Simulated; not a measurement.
Single-point calculation, with input and output: LiPb3

- system: LiPb3 (I4/mmm, 4 atoms in the cell)
- method: DFT, r2SCAN, paw_fr, spin-orbit coupling

The structure derives from a Materials Project entry.

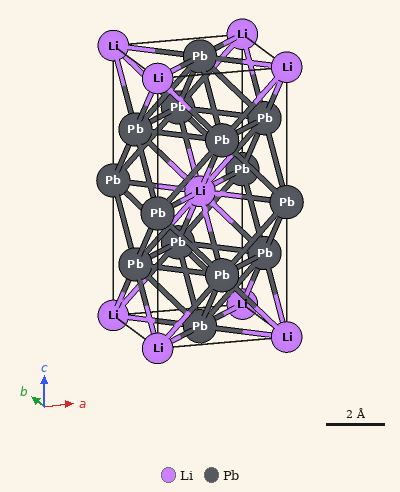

Fig. 1: The input geometry (ball-and-stick view of the cell 2 times as large as that of the calculation, set on its symmetry axes, seen slightly off an axis). An atom can appear more than once, as a periodic image. Near neighbours in the periodic cell (some may lie outside the picture): Li has 12 Pb at 3.38 to 3.42 Å; Pb has 4 Li at 3.38 to 3.42 Å and 8 Pb at 3.38 to 3.42 Å.

## Summary

- outcome: converged
- space group (tolerance 0.01 Å): I4/mmm (139)
- electrons treated: 45
- free energy: −35868.2282 eV
- Fermi energy: 8.557 eV
- net moment of the cell: 0.00 μB
- integrated absolute moment: 0.00 μB
- pressure: 0.15 GPa
- largest force (length of the vector): under 0.001 eV/Å
- hardware: 4 threads of Arm Neoverse V1, 24 GiB of memory available, shared host
- wall time: 7.2 s (CPU time 27 s)
- peak memory: 1.2 GiB

## Notes

Settings chosen away from the usual ones: kpoints.mp_grid.grid = [3, 3, 3], scf.mixing.preconditioner = "local_kerker", hamiltonian.pseudopotentials = {"kind": "paw_fr"}, magnetization = {"noncollinear": true, "spin_orbit": true}. These settings are looser than, or depart from, a standard set-up, so the numbers are not reference values for this system.

## Input file
```yaml
crystal:
  lattice:
    - [-2.3901540878, 2.3901540878, 4.8905958868]
    - [2.3901540878, -2.3901540878, 4.8905958868]
    - [2.3901540878, 2.3901540878, -4.8905958868]
  atoms:
    - { symbol: Li, position: [0.0, 0.0, 0.0] }
    - { symbol: Pb, position: [0.75, 0.25, 0.5] }
    - { symbol: Pb, position: [0.25, 0.75, 0.5] }
    - { symbol: Pb, position: [0.5, 0.5, 0.0] }
basis:
  ecutwfc: 500
  ecutrho_ratio: 4
kpoints:
  mp_grid: { grid: [3, 3, 3] }
hamiltonian:
  xc: r2scan
  pseudopotentials: { kind: paw_fr }
scf:
  occupations: { method: gaussian, width: 0.05 }
  mixing: { preconditioner: local_kerker }
output:
  forces: true
  stress: true
magnetization:
  noncollinear: true
  spin_orbit: true
```

Launched with:
```bash
dft run input.yaml --threads 4 --pin off --max-ram 9216MiB --backend cpu --events-out ev --progress --plain --runs-dir out
```

## What the program printed
```
Engine: dft, aarch64-unknown-linux-gnu
Pseudopotentials: kind: paw_fr
Pseudopotential: Li, paw_fr, valence charge 3, recommended cutoff 500 eV (meta_gga), Li.paw#standard-fr
Pseudopotential: Pb, paw_fr, valence charge 14, recommended cutoff 500 eV (meta_gga), Pb.paw#standard-fr
Functional definition: r2SCAN
  parameter k0 = 0.174
  parameter k1 = 0.065
  parameter a1 = 4.9479
  exchange = r2scan_x(k0 = k0, k1 = k1, a1 = a1)
  correlation = r2scan_c
non-collinear run that drives no moment, with spin-orbit: no starting moment large enough to seed its density (crystal.atoms[].spin), no starting occupations that ask for one, no magnetisation constraint and no magnetic field, so the semilocal B_xc is pinned to zero
Crystal: 4 atoms, lattice volume = 111.757 Å³
Basis set: ecut = 500 eV, 2849 PW (Γ), exchange–correlation on 180×180×180 points (64 copies of the dense FFT grid, shifted against one another)
Bands: 54, of which v1, the nominal top of the filled ones, is band 45 counted from 1 (44 counted from 0)
Symmetry: 16 space group operations + 16 with time reversal
Magnetic group: BNS 139.532 (UNI 1192), of the structure as read, at distance tolerance 4.8e-5 Å
k-points: 6 of 27
Projection manifold: j_resolved (fully-relativistic pseudo-atomic orbitals)
Non-local potential: Li, projectors of the file, l = 0: 3, l = 1: 4, l = 2: 2
Non-local potential: Pb, projectors of the file, l = 0: 2, l = 1: 4, l = 2: 4, l = 3: 4
PAW form: soft (Blöchl's): semilocal exchange-correlation on the pseudo side does not see the compensation charge
PAW frozen core: Pb, regenerated for the run's functional (the file was generated under x = pbe(κ = 0.804, μ = 0.2195149727645171), c = pbe(β = 0.06672455060314922))
PAW one-centre angular grid: Li, 302 points (default); XC on 329 of its mesh's 2665 points in the sphere
PAW one-centre angular grid: Pb, 590 points (default); XC on 303 of its mesh's 2897 points in the sphere
Initial density: superposition of atomic densities (chi_scale 0.1, normalization cell, long waves kept (reshape's long-wave potential 0.00 eV rms))
Initial wavefunctions: pseudopotential atomic-orbital guess
Functional: x = r2scan, c = r2scan; τ floored in thin density (d = 2e-4 eV/Å³)
spin=Noncollinear: local-Kerker preconditioning applied to the charge; magnetization (m_x, m_y, m_z) channels mix plain (no charge-response kernel on spin).
iter 1 solved again at ethr=4.55e-4 eV; its pass at ethr=3.10e-3 eV (dr2=2.05e-1 eV) is discarded
SCF iter   1: F=—  HF=-35868.166445 eV  |F-HF|=—  |Δ(HF+E_count)|=         —  Δρ=1.53e-2  dr2=2.05e-1  dr2_τ=8.47e-4  dr2_m=0.00e0 (ungated)  ethr=4.55e-4  |M|=0.00e0 ∫|m|=0.00e0 μB  |m|>n=0.0e0 m-floor=0.0e0 τ_xc=0.0e0  β_m=0.30  ⟨swp⟩=1.5  Hψ=1058  notcnv=0
SCF iter   2: F=—  HF=-35868.221378 eV  |F-HF|=—  |Δ(HF+E_count)|=   5.49e-2  Δρ=1.14e-2  dr2=1.07e-1  dr2_τ=6.30e-4  dr2_m=0.00e0 (ungated)  ethr=4.55e-4  |M|=0.00e0 ∫|m|=0.00e0 μB  |m|>n=0.0e0 m-floor=0.0e0 τ_xc=0.0e0  β_m=0.65  ⟨swp⟩=2.3  Hψ=329  notcnv=0
SCF iter   3: F=—  HF=-35868.226944 eV  |F-HF|=—  |Δ(HF+E_count)|=   5.57e-3  Δρ=1.58e-3  dr2=3.23e-3  dr2_τ=5.48e-5  dr2_m=0.00e0 (ungated)  ethr=2.38e-4  |M|=0.00e0 ∫|m|=0.00e0 μB  |m|>n=0.0e0 m-floor=0.0e0 τ_xc=0.0e0  β_m=0.67  ⟨swp⟩=3.7  Hψ=274  notcnv=0
SCF iter   4: F=—  HF=-35868.227895 eV  |F-HF|=—  |Δ(HF+E_count)|=   9.51e-4  Δρ=4.53e-4  dr2=2.05e-4  dr2_τ=1.77e-6  dr2_m=0.00e0 (ungated)  ethr=7.18e-6  |M|=0.00e0 ∫|m|=0.00e0 μB  |m|>n=0.0e0 m-floor=0.0e0 τ_xc=0.0e0  β_m=0.84  ⟨swp⟩=2.2  Hψ=314  notcnv=0
SCF iter   5: F=—  HF=-35868.228162 eV  |F-HF|=—  |Δ(HF+E_count)|=   2.67e-4  Δρ=7.68e-5  dr2=7.55e-6  dr2_τ=1.46e-7  dr2_m=0.00e0 (ungated)  ethr=4.56e-7  |M|=0.00e0 ∫|m|=0.00e0 μB  |m|>n=0.0e0 m-floor=0.0e0 τ_xc=0.0e0  β_m=0.92  ⟨swp⟩=2.0  Hψ=297  notcnv=0
SCF iter   6: F=—  HF=-35868.228188 eV  |F-HF|=—  |Δ(HF+E_count)|=   2.62e-5  Δρ=2.94e-5  dr2=2.02e-6  dr2_τ=9.66e-9  dr2_m=0.00e0 (ungated)  ethr=1.68e-8  |M|=0.00e0 ∫|m|=0.00e0 μB  |m|>n=0.0e0 m-floor=0.0e0 τ_xc=0.0e0  β_m=0.96  ⟨swp⟩=2.0  Hψ=297  notcnv=0
SCF iter   7: F=—  HF=-35868.228188 eV  |F-HF|=—  |Δ(HF+E_count)|=   1.78e-7  Δρ=1.04e-5  dr2=3.30e-7  dr2_τ=1.12e-9  dr2_m=0.00e0 (ungated)  ethr=4.49e-9  |M|=0.00e0 ∫|m|=0.00e0 μB  |m|>n=0.0e0 m-floor=0.0e0 τ_xc=0.0e0  β_m=0.98  ⟨swp⟩=2.0  Hψ=201  notcnv=0
SCF iter   8: F=-35868.228188 eV  HF=-35868.228188 eV  |F-HF|=1.14e-8  |Δ(HF+E_count)|=   4.99e-8  Δρ=3.79e-6  dr2=4.20e-8  dr2_τ=8.18e-11  dr2_m=0.00e0 (ungated)  ethr=2.22e-10  |M|=0.00e0 ∫|m|=0.00e0 μB  |m|>n=0.0e0 m-floor=0.0e0 τ_xc=0.0e0  ⟨swp⟩=4.7  Hψ=512  notcnv=0
SCF 1 converged in 8 iterations: F = -35868.228188 eV  dr2 = 4.20e-8
  greatest PAW one-centre occupation: 0.999 electrons in one spin orbital (limit 2), on the Li atom at site 0 (counted from 0), in its partial waves of l = 0
SCF converged after 8 iterations
Magnetization: |M| = 0.0000 μB,  M = (+0.0000, +0.0000, +0.0000) μB
Absolute magnetization: 0.0000 μB (∫|m|)
  site 0: m = (+0.0000, +0.0000, +0.0000) μB, |m| = 0.0000 μB  (R = 1.39 Å)
  site 1: m = (+0.0000, +0.0000, +0.0000) μB, |m| = 0.0000 μB  (R = 1.39 Å)
  site 2: m = (+0.0000, +0.0000, +0.0000) μB, |m| = 0.0000 μB  (R = 1.39 Å)
  site 3: m = (+0.0000, +0.0000, +0.0000) μB, |m| = 0.0000 μB  (R = 1.39 Å)
Free energy (F): -35868.228188 eV
Harris-Foulkes:  -35868.228188 eV  (|F-HF|=1.14e-8)
Internal energy: -35868.219172 eV  (E = F + TS)
E sigma→0 (E₀):  -35868.223680 eV
Entropy (-TS):   -0.009016 eV (-2.254 meV/atom)
Fermi energy:    8.556915 eV
--- Per-component energies (eV) ---
  E_band       = -278.704957
  E_kinetic    = 891.288915
  E_local      = -3559.606304  (includes V_loc(G=0)·N_el)
  E_nonlocal   = 1019.802074
  E_hartree    = 1420.044429
  E_xc         = -633.784254
  E_vxc        = -450.675232  (∫ρ·V_xc dr)
  E_paw        = -31228.921556  (= ΣΔE_a)
  E_vpaw       = -1053.287314  (= ΣTr[D̂ρ^β])
  E_aug_tail   = -0.000038  (compensation charges beyond the density's cutoff)
  E_vtau       = 33.688508  (kinetic-family band-sum trace: ∫τ·v_τ [+ j·A + Jᵃ·Aᵃ] dr)
  E_ewald      = -3779.852564
  E_core_change = 2.810125  (= ΣΔE_core)
  E_smearing   = -0.009016  (= −TS)
  E_closure    = 0.000000  (closes the sum)
  Σ components = -35868.228188   (vs F -35868.228188, Δ=0.00e0)
--- Forces (eV/Å), atoms counted from 1 ---
  atom   1  Li     0.00000000     0.00000000     0.00000000
  atom   2  Pb    -0.00000000    -0.00000000     0.00000000
  atom   3  Pb     0.00000000     0.00000000     0.00000000
  atom   4  Pb     0.00000000     0.00000000    -0.00000000
  max |Σ_I F_I| component: 1.04e-17 eV/Å
--- Stress (GPa, compression-positive) ---
       -0.394679       0.000000       0.000000
        0.000000      -0.394679      -0.000000
        0.000000       0.000000       1.234375
  P = ⅓ Tr σ = 0.1483 GPa (1.483 kbar)
```
